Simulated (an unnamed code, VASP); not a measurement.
# C: VASP beside the unnamed code

One calculation is typed for both programs; each brings its own data sets and cutoff. How far apart do they land? The cell is taken from a series of runs on this material, whose earlier steps may have relaxed or scaled it; both programs get it as it stands.

Calculated with the unnamed code; plane waves, with VASP 6.6.1 beside it; single point at PBEsol.

## (1) Starting point

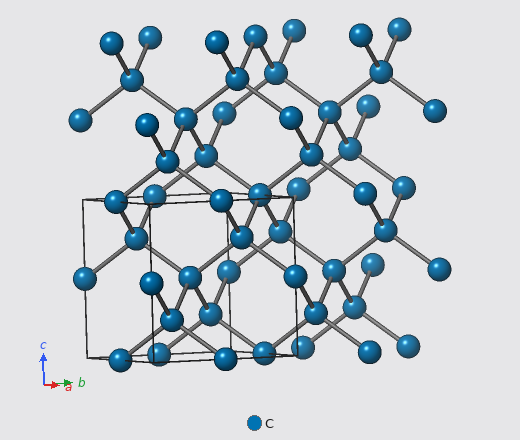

Start, viewed from a free direction; carbon blue. 1×2×2 cells are drawn. This picture shows the conventional cell, with its axes. Some periodic images of atoms are drawn too.

## (2) VASP: single point, PBEsol

With cell and atoms fixed, the geometry can't cause a difference; cores, projectors, grids and the points listed under the comparison can.

Lines of VASP's logs that name or quote its potential files are left out.

Contents of INCAR:

```
SYSTEM = C
PREC = Accurate
ENCUT = 670
EDIFF = 1E-06
NELM = 100
ISMEAR = 0
SIGMA = 0.05
LREAL = .FALSE.
ALGO = Normal
GGA = PS
NBANDS = 10
LORBIT = 11
LWAVE = .FALSE.
LCHARG = .FALSE.
KPAR = 2
ISIF = 2
```

Contents of POSCAR:

```
C
1.0
    0.0000000000      1.7858110000      1.7858110000
    1.7858110000      0.0000000000      1.7858110000
    1.7858110000      1.7858110000      0.0000000000
C
2
Direct
    0.0000000000      0.0000000000      0.0000000000
    0.2500000000      0.2500000000      0.2500000000
```

Contents of KPOINTS:

```
Automatic mesh
0
Gamma
14 14 14
0 0 0
```

The projector-augmented-wave data sets are C_GW (PBE family, release 64).

Command:

```console
$ mpirun -np 2 vasp_std
```

Numbers of over 12 decimals in the logs are rounded to 6 here.

Output:

```text
[banner, memory and clock lines left out]
running    2 mpi-ranks, on    1 nodes
 distrk:  each k-point on    1 cores,    2 groups
 distr:  one band on    1 cores,    1 groups

 POSCAR found type information on POSCAR C
 POSCAR found :  1 types and       2 ions
|                                                                             |
|               ----> ADVICE to this user running VASP <----                  |
|                                                                             |
|     You enforced a specific xc type in the INCAR file but a different       |
|     [... a line on the potential file left out ...]
|     I HOPE YOU KNOW WHAT YOU ARE DOING!                                     |
|                                                                             |

 LDA part: xc-table for (Slater+PW92), standard interpolation
 POSCAR, INCAR and KPOINTS ok, starting setup
 FFT: planning ... GRIDC
 FFT: planning ... GRID_SOFT
 FFT: planning ... GRID
 WAVECAR not read
 entering main loop
       N       E                     dE             d eps       ncg     rms          rms(c)
DAV:   1     0.301537451212E+02    0.30154E+02   -0.56892E+03  2080   0.101E+03
DAV:   2    -0.184496279289E+02   -0.48603E+02   -0.44418E+02  2514   0.260E+02
DAV:   3    -0.199371984571E+02   -0.14876E+01   -0.14810E+01  2790   0.375E+01
DAV:   4    -0.199451757899E+02   -0.79773E-02   -0.79753E-02  2522   0.251E+00
DAV:   5    -0.199452084067E+02   -0.32617E-04   -0.32616E-04  2474   0.156E-01    0.466E+00
DAV:   6    -0.194512423984E+02    0.49397E+00   -0.26498E-01  3016   0.507E+00    0.253E+00
DAV:   7    -0.192767434204E+02    0.17450E+00   -0.30328E-01  3072   0.515E+00    0.336E-01
DAV:   8    -0.192770017607E+02   -0.25834E-03   -0.52208E-03  2312   0.894E-01    0.347E-02
DAV:   9    -0.192770288527E+02   -0.27092E-04   -0.27088E-05  2974   0.754E-02    0.153E-02
DAV:  10    -0.192770359304E+02   -0.70777E-05   -0.39631E-06  2300   0.214E-02    0.147E-03
DAV:  11    -0.192770359282E+02    0.22094E-08   -0.69175E-08  1316   0.328E-03
   1 F= -.19277036E+02 E0= -.19277036E+02  d E =-.446155E-12
```

From OUTCAR (step 2):

```text
ion  position               nearest neighbor table
   1  0.000  0.000  0.000-   2 1.55   2 1.55   2 1.55   2 1.55
   2  0.250  0.250  0.250-   1 1.55   1 1.55   1 1.55   1 1.55

  LATTYP: Found a face centered cubic cell.
 ALAT       =     3.5716220000

 Subroutine GETGRP returns: Found 48 space group operations
 (whereof 24 operations were pure point group operations)

The static configuration has the point symmetry T_d .
 The point group associated with its full space group is O_h .

 Found    104 irreducible k-points:

   k-points           NKPTS =    104   k-points in BZ     NKDIM =    104   number of bands    NBANDS=     10

   dimension x,y,z NGX =    24 NGY =   24 NGZ =   24
   dimension x,y,z NGXF=    48 NGYF=   48 NGZF=   48

   ENCUT  =  670.0 eV  49.24 Ry    7.02 a.u.   5.33  5.33  5.33*2*pi/ulx,y,z

   NELECT =       8.0000    total number of electrons

 k-points in reciprocal lattice and weights: Automatic mesh
   0.00000000  0.00000000  0.00000000       0.000
   0.07142857  0.00000000  0.00000000       0.003
   0.14285714  0.00000000  0.00000000       0.003
   0.21428571  0.00000000  0.00000000       0.003
   0.28571429  0.00000000  0.00000000       0.003
   0.35714286  0.00000000  0.00000000       0.003
   0.42857143  0.00000000  0.00000000       0.003
   0.50000000  0.00000000  0.00000000       0.001
   0.07142857  0.07142857  0.00000000       0.002
[...]
-0.28571429  0.42857143  0.21428571       0.009
  -0.28571429  0.50000000  0.21428571       0.004

 average (electrostatic) potential at core
       1 -45.5858       2 -45.5858

 E-fermi :   9.8902

 k-point     1 :       0.0000    0.0000    0.0000
  band No.  band energies     occupation
      1     -11.7849      2.00000
      2       9.6777      2.00000
      3       9.6777      2.00000
      4       9.6777      2.00000
      5      15.2088      0.00000
      6      15.2088      0.00000
      7      15.2088      0.00000
      8      22.9513      0.00000
      9      28.5901      0.00000
    ...

 k-point     2 :       0.0714    0.0000    0.0000
  band No.  band energies     occupation
      1     -11.6436      2.00000
      2       8.7403      2.00000
      3       9.4335      2.00000
      4       9.4335      2.00000
      5      15.5280      0.00000
      6      15.5280      0.00000
      7      15.7659      0.00000
      8      23.0678      0.00000
      9      28.8345      0.00000
    ...

 k-point     3 :       0.1429    0.0000    0.0000
  band No.  band energies     occupation
      1     -11.2214      2.00000
      2       6.6916      2.00000
      3       8.8658      2.00000
      4       8.8658      2.00000
      5      16.2741      0.00000
      6      16.2741      0.00000
      7      16.7231      0.00000
      8      23.4066      0.00000
      9      29.4048      0.00000
    ...

  Total       -0.4677910     -0.4677910     -0.4677910     -0.0000000     -0.0000000      0.0000000
  in kB      -65.8000148    -65.8000148    -65.8000148     -0.0000000     -0.0000000      0.0000000
  external PRESSURE =     -65.8000148 kB  Pullay stress =       0.0000000 kB

  energy-cutoff  :      670.00
  volume of cell :       11.39
      direct lattice vectors                 reciprocal lattice vectors
     0.000000000  1.785811000  1.785811000    -0.279984836  0.279984836  0.279984836
     1.785811000  0.000000000  1.785811000     0.279984836 -0.279984836  0.279984836
     1.785811000  1.785811000  0.000000000     0.279984836  0.279984836 -0.279984836

 POSITION                                       TOTAL-FORCE (eV/Angst)
 -----------------------------------------------------------------------------------
      0.00000      0.00000      0.00000        -0.000000     -0.000000     -0.000000
      0.89291      0.89291      0.89291         0.000000      0.000000      0.000000
 -----------------------------------------------------------------------------------
    total drift:                               -0.000000     -0.000000      0.000000

  FREE ENERGIE OF THE ION-ELECTRON SYSTEM (eV)
  ---------------------------------------------------
  free  energy   TOTEN  =       -19.2770359282 eV

  energy  without entropy=      -19.2770359282  energy(sigma->0) =      -19.27703593

 total charge
# of ion       s       p       d       tot
------------------------------------------
    1        0.793   1.694   0.000   2.487
    2        0.793   1.694   0.000   2.487
--------------------------------------------------
tot          1.585   3.389   0.000   4.974

[... 3 further parts left out ...]
```

The run ends at a pressure of -6.58 GPa.

## (3) the unnamed code: single point, PBEsol

The unnamed code runs on its default PAW (the set named soft_2) files.

The same cell, functional, mesh and smearing now go to the unnamed code, which takes its cutoff from its data sets.

Contents of input.yaml:

```yaml
crystal:
  lattice:
    - [0.0, 1.785811, 1.785811]
    - [1.785811, 0.0, 1.785811]
    - [1.785811, 1.785811, 0.0]
  atoms:
    - { symbol: C, position: [0.0, 0.0, 0.0] }
    - { symbol: C, position: [0.25, 0.25, 0.25] }
hamiltonian:
  xc: pbesol
  pseudopotentials: { kind: paw }
kpoints:
  mp_grid: { grid: [14, 14, 14] }
scf:
  occupations: { method: gaussian, width: 0.05 }
  n_extra_bands: 4
output:
  forces: true
  stress: true
  eigenvalues: true
```

Command:

```console
$ dft run input.yaml --threads 2 --pin off --max-ram 4608MiB --backend cpu --events-out ev --progress --plain --runs-dir out
```

Output:

```text
scf.n_extra_bands = 4 over 4 filled bands (N_el = 8.0): the run solves 8 bands
Engine: dft, x86_64-unknown-linux-gnu
Pseudopotentials: kind: paw
Pseudopotential: C, paw, valence charge 4, recommended cutoff 420 eV (normal), C.paw
Functional definition: PBEsol
  exchange = pbesol_x
  correlation = pbesol_c
Crystal: 2 atoms, lattice volume = 11.390 Å³
Basis set: ecut = 420 eV, 229 PW (Γ), exchange–correlation on 36×36×36 points (8 copies of the dense FFT grid, shifted against one another)
Bands: 8, of which v1, the nominal top of the filled ones, is band 4 counted from 1 (3 counted from 0)
Symmetry: 48 space group operations
Space group: Fd-3m (ITA 227), of the structure as read, at distance tolerance 2.2e-5 Å
k-points: 104 of 2744
Non-local potential: C, projectors of the file, l = 0: 2, l = 1: 2, l = 2: 1
PAW form: soft (Blöchl's): semilocal exchange-correlation on the pseudo side does not see the compensation charge
PAW frozen core: C, regenerated for the run's functional, and the local potential with it (the file was generated under x = pbe(κ = 0.804, μ = 0.219515), c = pbe(β = 0.066725))
PAW one-centre angular grid: C, 110 points (default); XC on 64 Gauss nodes
Initial density: superposition of atomic densities (neutral atoms: chi_scale 0, normalization atom), corrected by the library's trained network
Initial wavefunctions: pseudopotential atomic-orbital guess
Functional: x = pbesol(κ = 0.804, μ = 0.123457), c = pbesol(β = 0.046)
SCF iter   1: F=—  HF=-493.333119 eV  |F-HF|=—  |Δ(HF+E_count)|=         —  Δρ=5.18e-3  dr2=2.53e-3  ethr=1.77e-3  ⟨swp⟩=4.8  Hψ=5396  notcnv=0
preconditioner: auto → none  [insulator: Δε(μ)=3.978 eV  Ē_g=19.520 eV  σ=0.050 eV  W_gap=1.00  n_scr=0 (ndim 8)  ℏωp=31.1 eV  f_vac=0.000  D(μ)=0.00/eV (n_scr^D=0)  ε∞_Penn≈3.5]
SCF iter   2: F=—  HF=-493.332487 eV  |F-HF|=—  |Δ(HF+E_count)|=   6.31e-4  Δρ=2.08e-3  dr2=4.03e-4  ethr=3.17e-5  ⟨swp⟩=1.1  Hψ=1693  notcnv=0
SCF iter   3: F=—  HF=-493.332417 eV  |F-HF|=—  |Δ(HF+E_count)|=   7.02e-5  Δρ=2.03e-4  dr2=2.40e-6  ethr=5.04e-6  ⟨swp⟩=2.0  Hψ=1248  notcnv=0
SCF iter   4: F=—  HF=-493.332420 eV  |F-HF|=—  |Δ(HF+E_count)|=   2.81e-6  Δρ=3.28e-5  dr2=7.90e-8  ethr=3.00e-8  ⟨swp⟩=2.0  Hψ=1248  notcnv=0
iter 5 did not close the SCF: its close was put off for the readings that it lacked (scf_convergence_deferred on its scf_iter line)
SCF iter   5: F=-493.332420 eV  HF=-493.332420 eV  |F-HF|=2.27e-10  |Δ(HF+E_count)|=   3.08e-8  Δρ=3.70e-6  dr2=6.56e-10  ethr=9.88e-10  ⟨swp⟩=2.1  Hψ=1257  notcnv=0
SCF iter   6: F=-493.332420 eV  HF=-493.332420 eV  |F-HF|=1.71e-13  |Δ(HF+E_count)|=  1.42e-10  Δρ=3.89e-8  dr2=3.07e-14  ethr=8.21e-12  ⟨swp⟩=1.0  Hψ=2569  notcnv=0
SCF 1 converged in 6 iterations: F = -493.332420 eV  dr2 = 3.07e-14
  greatest PAW one-centre occupation: 0.641 electrons in one spin orbital (limit 2), on the C atom at site 1 (counted from 0), in its partial waves of l = 0
SCF converged after 6 iterations
Free energy (F): -493.332420 eV
Harris-Foulkes:  -493.332420 eV  (|F-HF|=1.71e-13)
Internal energy: -493.332420 eV  (E = F + TS)
E sigma→0 (E₀):  -493.332420 eV
Fermi energy:    15.217052 eV
--- Per-component energies (eV) ---
  E_band       = 33.890671
  E_kinetic    = 183.631432
  E_local      = -121.928144  (includes V_loc(G=0)·N_el)
  E_nonlocal   = 53.320578
  E_hartree    = 26.362200
  E_xc         = -96.643711
  E_vxc        = -120.336299  (∫ρ·V_xc dr)
  E_paw        = -190.631254  (= ΣΔE_a)
  E_vpaw       = -13.521314  (= ΣTr[D̂ρ^β])
  E_aug_tail   = 0.000019  (compensation charges beyond the density's cutoff)
  E_ewald      = -347.485740
  E_core_change = 0.042201  (= ΣΔE_core)
  E_smearing   = -0.000000  (= −TS)
  E_closure    = -0.000000  (closes the sum)
  Σ components = -493.332420   (vs F -493.332420, Δ=0.00e0)
--- Forces (eV/Å), atoms counted from 1 ---
  atom   1  C     -0.00000000    -0.00000000     0.00000000
  atom   2  C     -0.00000000     0.00000000     0.00000000
  max |Σ_I F_I| component: 2.78e-16 eV/Å
--- Stress (GPa, compression-positive) ---
       -6.563949      -0.000000       0.000000
        0.000000      -6.563949      -0.000000
        0.000000      -0.000000      -6.563949
  P = ⅓ Tr σ = -6.5639 GPa (-65.639 kbar)
--- Band table (eV; the first three rows and the last of 104) ---
  k-point 0: bands = ["-8.2505", "13.2164", "13.2164", "13.2164", "18.7450", "18.7450", "18.7450", "26.4358"]
  k-point 1: bands = ["-8.1092", "12.2777", "12.9711", "12.9711", "19.0639", "19.0639", "19.3017", "26.5531"]
  k-point 2: bands = ["-7.6867", "10.2297", "12.4022", "12.4022", "19.8089", "19.8089", "20.2552", "26.8955"]
  k-point 103: bands = ["1.2242", "1.2242", "4.9420", "4.9420", "22.9125", "22.9125", "26.1602", "26.1602"]
```

Wall time 0.63 s (2 threads of Intel Xeon Platinum 8488C (Sapphire Rapids), shared host); peak memory 0.3 GiB.

The run ends at a pressure of -6.56 GPa.

## (4) Differences

Known differences besides the PAW data sets themselves: the cutoff is 420 eV in the unnamed code and 670 eV in VASP; the unnamed code makes its cores anew for this functional, VASP keeps those of its PBE data sets; VASP leaves aspherical gradient terms in its spheres out (LASPH is not set), the unnamed code keeps them. Total energies have different zeros and are not compared.

Both answers:

| quantity | unnamed code | VASP | difference |
| --- | --- | --- | --- |
| pressure (GPa) | -6.56 | -6.58 | +0.02 |
| gap on the k mesh (eV) | 4.002 | 4.002 | 0.000 |

The unnamed code's pressure holds a Pulay correction of 1.04 GPa; VASP's holds none.

## (5) Looking for the cause

How far does this hang on the set-up? Further runs change one program's set-up at a time, as the table lists.

```
                                                run  difference in gap on the k mesh (eV)
                                           as above                                1.9e-4
VASP with the data sets C_h and a cutoff of 1190 eV                                9.9e-4
```

## (6) Results

* difference in gap on the k mesh (single point, PBEsol): 1.9e-4 eV

The difference in gap on the k mesh is 1.9e-4 eV (single point, PBEsol), within the 0.08 eV picked in this series as the mark of a large difference. For single point, PBEsol: no further run halves the difference in gap on the k mesh (one raises it to 9.9e-4 eV). How closely two codes agree says nothing of how well the functional describes the real material.

[Lines on the potential files, build, host, timing and source positions are cut from VASP's logs without a mark.]

[Logs are printed without paths, hosts, clocks, repeated set-up lines and the standing remarks that a program may print on its own settings, such as how far it seeks lower states.]

[Hosts, paths, dates, database ids (printed as entryN), source tags and the programs' standing remarks are cut or masked in the printed files.]
